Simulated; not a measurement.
# YFe3: one candidate structure

Where does YFe3 go from the start given, structure listed in a database for this formula (R-3m, No. 166)?

Method: DFT PBE, scalar-relativistic, plane waves, PAW.

**1. The starting structure**

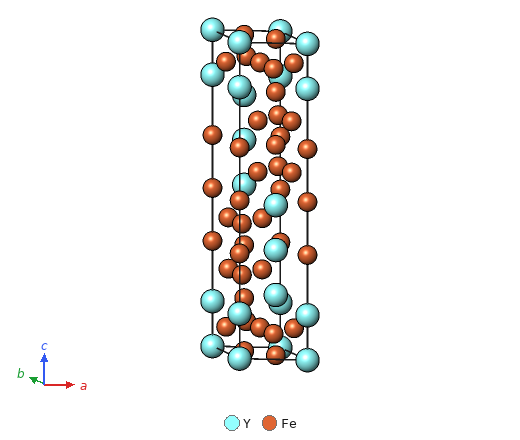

Start, viewed slightly off an axis; yttrium teal, iron orange. Atoms on the faces are drawn again on the opposite ones. The cell drawn here is the conventional one.

Structure file:

```xyz
12
Lattice="2.5735 1.4858 8.1051 -2.5735 1.4858 8.1051 0.0000 -2.9716 8.1051" Properties=species:S:1:pos:R:3 pbc="T T T"
Y     0.0000    0.0000   20.8629
Y     0.0000    0.0000    3.4523
Y     0.0000    0.0000    0.0000
Fe    1.2814    0.7398   14.2421
Fe    0.0000   -1.4797   14.2421
Fe   -1.2814    0.7398   14.2421
Fe   -1.2814   -0.7398   10.0731
Fe    0.0000    1.4797   10.0731
Fe    1.2814   -0.7398   10.0731
Fe    0.0000    0.0000   16.2281
Fe    0.0000    0.0000    8.0871
Fe    0.0000    0.0000   12.1576
```

**2. Probe: one point at the start**

input.yaml

```yaml
crystal:
  lattice:
    - [2.5734677126, 1.4857922766, 8.105063]
    - [-2.5734677126, 1.4857922766, 8.105063]
    - [0.0, -2.9715845532, 8.105063]
  atoms:
    - { symbol: "Y", position: [0.85802, 0.85802, 0.85802] }
    - { symbol: "Y", position: [0.14198, 0.14198, 0.14198] }
    - { symbol: "Y", position: [0.0, 0.0, 0.0] }
    - { symbol: Fe, position: [0.917686, 0.419751, 0.419751], spin: 4.0 }
    - { symbol: Fe, position: [0.419751, 0.419751, 0.917686], spin: 4.0 }
    - { symbol: Fe, position: [0.419751, 0.917686, 0.419751], spin: 4.0 }
    - { symbol: Fe, position: [0.082314, 0.580249, 0.580249], spin: 4.0 }
    - { symbol: Fe, position: [0.580249, 0.580249, 0.082314], spin: 4.0 }
    - { symbol: Fe, position: [0.580249, 0.082314, 0.580249], spin: 4.0 }
    - { symbol: Fe, position: [0.66740533, 0.66740533, 0.66740533], spin: 4.0 }
    - { symbol: Fe, position: [0.33259467, 0.33259467, 0.33259467], spin: 4.0 }
    - { symbol: Fe, position: [0.5, 0.5, 0.5], spin: 4.0 }
basis:
  ecutwfc: 420
kpoints:
  mp_grid: { grid: [6, 6, 6] }
hamiltonian:
  xc: pbe
scf:
  occupations: { method: gaussian, width: 0.1 }
  lower_state_search: "off"
output:
  forces: true
  stress: true
  eigenvalues: true
  populations: true
magnetization:
  spin_polarized: true
```

Command:

```sh
> dft run input.yaml --threads 4 --pin off --max-ram 10240MiB --backend cpu --events-out ev --progress --plain --runs-dir out
```

The program printed:

```text
Warning: RAYON_NUM_THREADS=4 ignored (pool sized by the plan → 4); use --threads N
basis.fft_grid_basis auto: the FFT boxes are laid along the combinations [[1, 0, -1], [0, 1, -1], [0, 0, 1]] of the cell's own vectors, 5.147, 5.147 and 8.633 Å long. The dense box has 36×36×60 points. Along the cell's own vectors, as sized, it would have 60×60×60, 2.78 times as many. Of the 12 symmetry operations that the crystal satisfies within crystal.symmetry.tolerance (time reversal apart; of a slab, those that keep its plane) the dense box along the cell's own vectors carries 12, and the one as laid loses 8 of those. basis.fft_grid_basis: typed keeps the cell's own vectors: state it where this run's energies or levels are differenced outside the engine with another run's, or held beside a run that keeps those vectors.
Engine: dft, x86_64-unknown-linux-gnu
Pseudopotentials: kind: paw
Pseudopotential: Y, paw, valence charge 11, recommended cutoff 420 eV (normal), Y.paw
Pseudopotential: Fe, paw, valence charge 16, recommended cutoff 420 eV (normal), Fe.paw
Functional definition: PBE
  parameter kappa = 0.804
  parameter beta = 0.06672455060314922
  exchange = pbe_x(kappa = kappa, mu = beta*pi^2/3)
  correlation = pbe_c(beta = beta)
Crystal: 12 atoms, lattice volume = 185.945 Å³
Basis set: ecut = 420 eV, 3645 PW (Γ), FFT grids on a1−a3, a2−a3, a3, exchange–correlation on 72×72×120 points (8 copies of the dense FFT grid, shifted against one another)
Bands: 128, of which v1, the nominal top of the filled ones, is band 89 counted from 1 (88 counted from 0)
Symmetry: 12 space group operations
Space group: R-3m (ITA 166), of the structure as read, at distance tolerance 5.7e-5 Å
Magnetic group: BNS 166.97 (UNI 1327), of the structure as read, at distance tolerance 5.7e-5 Å
k-points: 32 of 216
Non-local potential: Y, projectors of the file, l = 0: 3, l = 1: 2, l = 2: 2, l = 3: 1
Non-local potential: Fe, projectors of the file, l = 0: 3, l = 1: 2, l = 2: 3, l = 3: 1
PAW form: soft (Blöchl's): semilocal exchange-correlation on the pseudo side does not see the compensation charge
PAW one-centre angular grid: Y, 590 points (default); XC on 64 Gauss nodes
PAW one-centre angular grid: Fe, 590 points (default); XC on 64 Gauss nodes
Initial density: superposition of atomic densities (chi_scale 0.1, normalization cell, long waves kept (reshape's long-wave potential 0.08 eV rms))
Starting moments: Σ|m| = 36 μB on 9 of 12 sites
Initial wavefunctions: pseudopotential atomic-orbital guess
Functional: x = pbe(κ = 0.804, μ = 0.2195149727645171), c = pbe(β = 0.06672455060314922)
SCF iter   1: F=—  HF=-51870.354420 eV  |F-HF|=—  |Δ(HF+E_count)|=         —  Δρ=1.32e-1 (↑1.32e-1 ↓5.80e-2)  dr2=3.73e1  dr2_m=1.19e1  M=22.702 μB ∫|m|=26.712 μB  β_m=0.30  ethr=3.10e-3  ⟨swp⟩=5.3  Hψ=25444  notcnv=0  defer=190
preconditioner: auto → Kerker (q_TF=auto, 2.706 Å⁻¹)  [metal: Δε(μ)=0.003 eV  Ē_g=10.334 eV  σ=0.100 eV  W_gap=0.02  n_scr=60 (ndim 8)  ℏωp=27.1 eV  f_vac=0.000  D(μ)=10.24/eV (n_scr^D=104)]
spin=Collinear: Kerker preconditioning applied to the charge; magnetization (m = ρ↑ − ρ↓) channel mixes plain (no charge-response kernel on spin).
SCF iter   2: F=—  HF=-51868.326021 eV  |F-HF|=—  |Δ(HF+E_count)|=    2.03e0  Δρ=9.07e-2 (↑8.96e-2 ↓9.07e-2)  dr2=5.19e0  dr2_m=1.27e1  M=21.566 μB ∫|m|=26.019 μB  β_m=0.30  ethr=3.10e-3  ⟨swp⟩=2.5  Hψ=14227  notcnv=0  defer=1169
SCF iter   3: F=—  HF=-51869.569271 eV  |F-HF|=—  |Δ(HF+E_count)|=    1.24e0  Δρ=7.36e-2 (↑6.94e-2 ↓7.36e-2)  dr2=8.93e0  dr2_m=7.93e0  M=20.763 μB ∫|m|=25.453 μB  β_m=0.30  ethr=2.93e-3  ⟨swp⟩=2.2  Hψ=11216  notcnv=0  defer=1169
Mixer restart at iter 3: flushing history
spin-set hold released at iteration 3 (the charge has settled, or the pull on large starting moments outlasts its swing): the magnetisation degrees of freedom join the quasi-Newton model from the next iteration; the mixer history was flushed
SCF iter   4: F=—  HF=-51870.398536 eV  |F-HF|=—  |Δ(HF+E_count)|=   8.29e-1  Δρ=6.05e-2 (↑5.92e-2 ↓6.05e-2)  dr2=6.22e0  dr2_m=4.75e0  M=20.177 μB ∫|m|=24.966 μB  β_m=0.43  ethr=2.93e-3  ⟨swp⟩=2.3  Hψ=10092  notcnv=0  defer=1167
SCF iter   5: F=—  HF=-51871.862980 eV  |F-HF|=—  |Δ(HF+E_count)|=    1.46e0  Δρ=8.51e-2 (↑4.53e-2 ↓8.51e-2)  dr2=2.75e1  dr2_m=3.43e0  M=19.762 μB ∫|m|=24.281 μB  β_m=0.14  ethr=2.93e-3  ⟨swp⟩=2.6  Hψ=15871  notcnv=0  defer=1165  recentre
SCF iter   6: F=—  HF=-51870.713264 eV  |F-HF|=—  |Δ(HF+E_count)|=    1.15e0  Δρ=3.87e-2 (↑3.67e-2 ↓3.87e-2)  dr2=2.02e0  dr2_m=2.14e0  M=19.725 μB ∫|m|=24.481 μB  β_m=0.26  ethr=2.93e-3  ⟨swp⟩=2.4  Hψ=12374  notcnv=0  defer=1163
SCF iter   7: F=—  HF=-51871.169113 eV  |F-HF|=—  |Δ(HF+E_count)|=   4.56e-1  Δρ=7.68e-3 (↑7.68e-3 ↓7.11e-3)  dr2=1.56e-1  dr2_m=6.32e-2  M=17.696 μB ∫|m|=22.736 μB  β_m=0.34  ethr=1.14e-3  ⟨swp⟩=2.1  Hψ=10452  notcnv=0  defer=1157
SCF iter   8: F=—  HF=-51871.146774 eV  |F-HF|=—  |Δ(HF+E_count)|=   2.23e-2  Δρ=5.14e-3 (↑2.65e-3 ↓5.14e-3)  dr2=9.95e-2  dr2_m=1.51e-2  M=17.411 μB ∫|m|=22.380 μB  β_m=0.47  ethr=8.83e-5  ⟨swp⟩=2.1  Hψ=10666  notcnv=0  defer=1156
SCF iter   9: F=—  HF=-51871.133942 eV  |F-HF|=—  |Δ(HF+E_count)|=   1.28e-2  Δρ=3.05e-3 (↑2.12e-3 ↓3.05e-3)  dr2=2.40e-2  dr2_m=6.83e-3  M=17.099 μB ∫|m|=22.010 μB  β_m=0.53  ethr=5.62e-5  ⟨swp⟩=2.0  Hψ=9975  notcnv=0  defer=1153
[... 2 lines left out ...]
SCF iter  12: F=—  HF=-51871.141484 eV  |F-HF|=—  |Δ(HF+E_count)|=   7.23e-5  Δρ=5.48e-4 (↑2.03e-4 ↓5.48e-4)  dr2=6.41e-4  dr2_m=1.74e-4  M=17.268 μB ∫|m|=21.984 μB  β_m=0.90  ethr=3.07e-6  ⟨swp⟩=1.5  Hψ=7692  notcnv=0  defer=1148
SCF iter  13: F=—  HF=-51871.141534 eV  |F-HF|=—  |Δ(HF+E_count)|=   5.03e-5  Δρ=3.40e-4 (↑3.40e-4 ↓2.83e-4)  dr2=6.34e-4  dr2_m=3.47e-5  M=17.272 μB ∫|m|=21.978 μB  β_m=0.95  ethr=3.62e-7  ⟨swp⟩=2.0  Hψ=9276  notcnv=0  defer=1148
SCF iter  14: F=—  HF=-51871.141617 eV  |F-HF|=—  |Δ(HF+E_count)|=   8.26e-5  Δρ=7.54e-4 (↑3.57e-4 ↓7.54e-4)  dr2=2.72e-3  dr2_m=7.51e-5  M=17.257 μB ∫|m|=21.967 μB  β_m=0.70  ethr=3.58e-7  ⟨swp⟩=2.0  Hψ=9243  notcnv=0  defer=1148  recentre
SCF iter  15: F=—  HF=-51871.141489 eV  |F-HF|=—  |Δ(HF+E_count)|=   1.28e-4  Δρ=6.86e-5 (↑6.86e-5 ↓6.68e-5)  dr2=2.54e-5  dr2_m=3.23e-6  M=17.264 μB ∫|m|=21.973 μB  β_m=0.80  ethr=3.58e-7  ⟨swp⟩=2.0  Hψ=8300  notcnv=0  defer=1148
SCF iter  16: F=—  HF=-51871.141292 eV  |F-HF|=—  |Δ(HF+E_count)|=   1.97e-4  Δρ=4.17e-5 (↑4.17e-5 ↓3.43e-5)  dr2=1.06e-5  dr2_m=1.40e-7  M=17.263 μB ∫|m|=21.974 μB  β_m=0.72  ethr=1.44e-8  ⟨swp⟩=1.3  Hψ=7895  notcnv=0  defer=1148
SCF iter  17: F=—  HF=-51871.141292 eV  |F-HF|=—  |Δ(HF+E_count)|=   2.04e-7  Δρ=2.40e-5 (↑1.79e-5 ↓2.40e-5)  dr2=4.07e-6  dr2_m=8.29e-8  M=17.263 μB ∫|m|=21.974 μB  β_m=0.66  ethr=5.97e-9  ⟨swp⟩=1.0  Hψ=7063  notcnv=0  defer=1148
iter 18 met the thresholds in force, and the SCF goes on: an eigenvalue changes by 1.24 meV, over its tolerance of 0.50 meV (output.eigenvalues, Limitations)
SCF iter  18: F=-51871.141291 eV  HF=-51871.141291 eV  |F-HF|=8.06e-8  |Δ(HF+E_count)|=   1.29e-7  Δρ=3.71e-6 (↑2.96e-6 ↓3.71e-6)  dr2=8.89e-8  dr2_m=6.38e-9  M=17.263 μB ∫|m|=21.974 μB  β_m=0.83  ethr=5.65e-11  ⟨swp⟩=8.8  Hψ=32799  notcnv=0
SCF iter  19: F=-51871.141291 eV  HF=-51871.141291 eV  |F-HF|=1.09e-7  |Δ(HF+E_count)|=   4.81e-9  Δρ=3.71e-6 (↑3.26e-6 ↓3.71e-6)  dr2=1.11e-7  dr2_m=1.65e-9  M=17.263 μB ∫|m|=21.974 μB  β_m=0.64  ethr=5.02e-11  ⟨swp⟩=1.1  Hψ=7059  notcnv=0
SCF iter  20: F=-51871.141291 eV  HF=-51871.141291 eV  |F-HF|=9.20e-9  |Δ(HF+E_count)|=   4.36e-9  Δρ=1.08e-6 (↑8.73e-7 ↓1.08e-6)  dr2=9.62e-9  dr2_m=1.98e-10  M=17.263 μB ∫|m|=21.974 μB  ethr=5.02e-11  ⟨swp⟩=2.0  Hψ=17507  notcnv=0
SCF 1 converged in 20 iterations: F = -51871.141291 eV  dr2 = 9.62e-9
SCF converged after 20 iterations
an eigenvalue changed by more than its tolerance at an iteration that met the thresholds in force, so the SCF went on 1 time: the last check found none over its tolerance
Magnetization: 17.2628 μB (97.1314 up, 79.8686 down)
Absolute magnetization: 21.9746 μB (∫|ρ↑−ρ↓|, with the PAW one-centre terms)
Spin contamination: 1.2696 ħ² per cell (⟨S²⟩ above its minimum at these occupations)
Per-site moments (μB) at R_I (Å): [(-0.31792721557147874, 1.2254661522065602), (-0.3179272155714799, 1.22546615220656), (-0.23275667446039802, 1.225801018006871), (2.14780420813951, 1.0128139001146166), (2.147804208139509, 1.012813900114616), (2.147804208139515, 1.0128139001146166), (2.1478042081395103, 1.0128139001146166), (2.147804208139508, 1.0128139001146166), (2.147804208139514, 1.0128139001146166), (2.29706980660399, 1.0128139001146166), (2.2970698066039894, 1.012813900114616), (1.9658064996759939, 1.0544702234240197)]
Free energy (F): -51871.141291 eV
Harris-Foulkes:  -51871.141291 eV  (|F-HF|=9.20e-9)
Internal energy: -51871.075122 eV  (E = F + TS)
E sigma→0 (E₀):  -51871.108207 eV
Entropy (-TS):   -0.066169 eV (-5.514 meV/atom)
Fermi energy:    14.999423 eV
--- Per-component energies (eV) ---
  E_band       = -2544.116424
  E_kinetic    = 4074.829655
  E_local      = -25428.323057  (includes V_loc(G=0)·N_el)
  E_nonlocal   = 2121.053188
  E_hartree    = 10756.748889
  E_xc         = -1580.749778
  E_vxc        = -1962.905551  (∫ρ·V_xc dr)
  E_paw        = -20778.818830  (= ΣΔE_a)
  E_vpaw       = -2862.273858  (= ΣTr[D̂ρ^β])
  E_aug_tail   = 0.007344  (compensation charges beyond the density's cutoff)
  E_ewald      = -21035.822535
  E_smearing   = -0.066169  (= −TS)
  E_closure    = -0.000000  (closes the sum)
  Σ components = -51871.141291   (vs F -51871.141291, Δ=0.00e0)
--- Forces (eV/Å), atoms counted from 1 ---
  atom   1  Y      0.00000000     0.00000000     0.00167560
  atom   2  Y     -0.00000000    -0.00000000    -0.00167560
  atom   3  Y     -0.00000000     0.00000000     0.00000000
  atom   4  Fe    -0.00387395    -0.00223663    -0.01507695
  atom   5  Fe    -0.00000000     0.00447326    -0.01507695
  atom   6  Fe     0.00387395    -0.00223663    -0.01507695
  atom   7  Fe     0.00387395     0.00223663     0.01507695
  atom   8  Fe     0.00000000    -0.00447326     0.01507695
  atom   9  Fe    -0.00387395     0.00223663     0.01507695
  atom  10  Fe     0.00000000     0.00000000    -0.00077527
  atom  11  Fe    -0.00000000    -0.00000000     0.00077527
  atom  12  Fe     0.00000000    -0.00000000     0.00000000
  max |Σ_I F_I| component: 1.90e-17 eV/Å
--- Stress (GPa, compression-positive) ---
       -2.094973      -0.000000      -0.000000
       -0.000000      -2.094973      -0.000000
       -0.000000      -0.000000      -1.657904
  P = ⅓ Tr σ = -1.9493 GPa (-19.493 kbar)
--- Band table (eV; the first three rows and the last of 64) ---
  k-point 0 ↑: bands = ["-72.9869", "-72.9779", "-72.8338", "-72.8294", "-72.8055", "-72.8055", "-72.8055", "-72.8055", "-72.5965", "-39.1164", "-39.1164", "-39.1043", "-39.0778", "-39.0778", "-39.0511", "-39.0260", "-38.9075", "-38.9075", "-38.8991", "-38.8991", "-38.8722", "-38.8511", "-38.8511", "-38.8397", "-38.8171", "-38.8171", "-38.7857", "-38.7857", "-38.7848", "-38.7763", "-38.7763", "-38.7751", "-38.7751", "-38.6373", "-38.6141", "-38.6141", "-26.7561", "-26.4281", "-26.3029", "-6.9030", "-6.7745", "-6.7745", "-6.6929", "-6.6929", "-6.4833", "-6.3954", "-6.2488", "-6.2488", "7.9971", "9.9618", "10.5184", "10.9675", "11.0619", "11.4652", "11.4652", "11.5506", "11.5506", "11.5818", "11.8348", "11.8348", "11.8750", "12.0278", "12.0278", "12.1087", "12.1087", "12.1274", "12.5998", "12.5998", "12.9093", "13.0255", "13.0255", "13.1131", "13.1131", "13.2012", "13.2012", "13.3390", "13.4552", "13.5627", "13.5627", "13.6962", "13.7099", "13.7099", "13.7443", "13.7980", "13.8393", "13.8393", "14.0914", "14.0914", "14.1690", "14.1690", "14.1916", "14.1916", "14.8315", "14.8315", "15.0429", "15.0432", "15.7567", "15.8209", "15.9575", "15.9575", "16.0878", "16.0878", "16.1931", "16.2213", "16.2213", "16.3947", "16.3947", "17.2474", "17.2474", "17.5243", "20.3326", "20.4764", "20.4764", "20.9683", "21.7556", "21.7556", "22.3347", "22.3347", "22.7663", "22.7755", "22.7755", "22.9758", "22.9758", "23.1795", "23.6576", "24.6141", "24.6141", "24.8813"]
  k-point 1 ↑: bands = ["-72.9864", "-72.9784", "-72.8322", "-72.8280", "-72.8072", "-72.8069", "-72.8055", "-72.8055", "-72.5965", "-39.1170", "-39.1156", "-39.0951", "-39.0802", "-39.0766", "-39.0472", "-39.0135", "-38.9067", "-38.8993", "-38.8990", "-38.8917", "-38.8764", "-38.8633", "-38.8511", "-38.8234", "-38.8184", "-38.8173", "-38.8064", "-38.7920", "-38.7917", "-38.7877", "-38.7782", "-38.7770", "-38.7653", "-38.6379", "-38.6141", "-38.6141", "-26.7559", "-26.4205", "-26.3103", "-6.9056", "-6.7788", "-6.7747", "-6.7069", "-6.6909", "-6.5078", "-6.3768", "-6.2441", "-6.2349", "8.2514", "10.0797", "10.6731", "11.0153", "11.0982", "11.3591", "11.4914", "11.5759", "11.6256", "11.7323", "11.8061", "11.8771", "11.9139", "11.9643", "12.0320", "12.0545", "12.2175", "12.3322", "12.5912", "12.6138", "12.8120", "12.9327", "12.9876", "13.0210", "13.0265", "13.1813", "13.2368", "13.2560", "13.3292", "13.4032", "13.4878", "13.5419", "13.6080", "13.7367", "13.7778", "13.8009", "13.8287", "13.8494", "13.9455", "14.1063", "14.1192", "14.1537", "14.2500", "14.3125", "14.5755", "14.6947", "14.7601", "14.8767", "14.9650", "14.9772", "15.9079", "16.0648", "16.1574", "16.1592", "16.3466", "16.4995", "16.7124", "16.7931", "16.8998", "17.2491", "17.6835", "18.0413", "20.0204", "20.3765", "20.5481", "20.7180", "20.9988", "21.2291", "21.5010", "21.7533", "22.6272", "22.8156", "23.0346", "23.1366", "23.2360", "23.5332", "24.5941", "24.6481", "24.8068", "24.9788"]
  k-point 2 ↑: bands = ["-72.9849", "-72.9797", "-72.8279", "-72.8245", "-72.8115", "-72.8105", "-72.8055", "-72.8055", "-72.5965", "-39.1180", "-39.1127", "-39.0860", "-39.0744", "-39.0736", "-39.0411", "-38.9832", "-38.9060", "-38.8953", "-38.8901", "-38.8769", "-38.8712", "-38.8583", "-38.8511", "-38.8402", "-38.8340", "-38.8229", "-38.8202", "-38.8127", "-38.8102", "-38.7923", "-38.7792", "-38.7782", "-38.7631", "-38.6389", "-38.6140", "-38.6140", "-26.7555", "-26.4012", "-26.3293", "-6.9089", "-6.7879", "-6.7751", "-6.7326", "-6.6855", "-6.5571", "-6.3394", "-6.2372", "-6.2094", "8.9374", "10.4079", "10.7499", "10.9561", "11.1729", "11.5429", "11.5692", "11.6149", "11.6848", "11.7623", "11.8016", "12.0124", "12.0285", "12.0833", "12.1206", "12.2184", "12.3764", "12.4534", "12.5231", "12.6065", "12.6517", "12.7423", "12.7786", "12.8928", "12.9092", "12.9989", "13.0568", "13.1628", "13.1932", "13.2281", "13.2787", "13.3190", "13.3929", "13.6053", "13.6659", "13.6803", "13.7317", "13.8332", "13.8708", "13.9439", "14.0031", "14.0495", "14.1363", "14.1700", "14.2466", "14.3571", "14.3769", "14.5588", "14.9563", "15.0047", "15.7577", "16.2343", "16.2888", "16.4901", "16.5031", "16.7832", "17.0247", "17.2053", "17.2332", "17.4152", "18.2280", "18.4863", "19.3502", "19.5512", "20.0980", "20.2677", "20.7269", "20.7635", "21.1662", "21.2524", "22.5204", "23.1545", "23.2587", "23.6629", "24.0573", "24.2223", "24.7694", "24.8569", "25.2098", "26.0156"]
  k-point 31 ↓: bands = ["-70.3473", "-70.3352", "-70.2995", "-70.2981", "-70.2981", "-70.2981", "-70.2981", "-70.2934", "-70.2794", "-36.6790", "-36.6079", "-36.5715", "-36.5195", "-36.5195", "-36.5195", "-36.4739", "-36.4739", "-36.4538", "-36.4538", "-36.4211", "-36.4211", "-36.3869", "-36.3845", "-36.3845", "-36.3686", "-36.3686", "-36.3362", "-36.3149", "-36.3149", "-36.3061", "-36.3061", "-36.3012", "-36.3012", "-36.2973", "-36.2901", "-36.2901", "-26.9006", "-26.6230", "-26.4917", "-7.1014", "-6.9699", "-6.9699", "-6.9356", "-6.9356", "-6.6857", "-6.6467", "-6.4878", "-6.4878", "8.5457", "8.9300", "11.8264", "12.2171", "12.3782", "12.4337", "12.4337", "12.5618", "12.5618", "12.7448", "13.2773", "13.3688", "13.3688", "13.5079", "13.6969", "13.6969", "13.7879", "13.7879", "14.1060", "14.1060", "14.2241", "14.3635", "14.3749", "14.3749", "14.6091", "14.6091", "14.7691", "14.7691", "14.8779", "14.8779", "15.4240", "15.7185", "15.7624", "15.7624", "15.7970", "15.7970", "15.9409", "15.9409", "16.1225", "16.1225", "16.1235", "16.1368", "16.1462", "16.1462", "16.1465", "16.2795", "16.2795", "16.2988", "17.0408", "17.0408", "17.2330", "17.2330", "17.2451", "17.2456", "17.3359", "17.3359", "17.3983", "17.7478", "17.7478", "17.8171", "17.9537", "17.9537", "19.5599", "20.1189", "20.1189", "21.2432", "21.2432", "22.2176", "23.0608", "23.3039", "23.3039", "23.4027", "23.4027", "23.5829", "24.1128", "24.1128", "24.1605", "24.3461", "24.3461", "25.7892"]
--- Löwdin populations: 12 sites ---
  site symbol       q [e]    m [muB]
     0      Y     11.1154    -0.7377
     1      Y     11.1154    -0.7377
     2      Y     11.0352    -0.5897
     3     Fe     15.7641     2.2056
     4     Fe     15.7641     2.2056
     5     Fe     15.7641     2.2056
     6     Fe     15.7641     2.2056
     7     Fe     15.7641     2.2056
     8     Fe     15.7641     2.2056
     9     Fe     15.7567     2.3488
    10     Fe     15.7567     2.3488
    11     Fe     15.7526     2.0133
  spilling = 0.010640 (of n_electrons = 177.000000)
```

Run time: 24 s. Hardware: 4 threads of Intel Xeon 6975P-C (Granite Rapids), shared host; peak memory 1.6 GiB.

Site by site:

```
atom  moment in the atom's sphere (μB)  Löwdin electrons
  Y1                             -0.32             11.12
  Y2                             -0.32             11.12
  Y3                             -0.23             11.04
 Fe4                              2.15             15.76
 Fe5                              2.15             15.76
 Fe6                              2.15             15.76
 Fe7                              2.15             15.76
 Fe8                              2.15             15.76
 Fe9                              2.15             15.76
Fe10                              2.30             15.76
Fe11                              2.30             15.76
Fe12                              1.97             15.75
```

The Löwdin counts miss 1.88 of the 177 electrons, which the atomic orbitals do not span, so they are no charges.

From the probe: pressure -1.9 GPa, largest force 0.02 eV/Å, gap on this mesh none (metal). The gap decides the next run's mesh: 12×12×12 points.

[end of part 1 of 3]
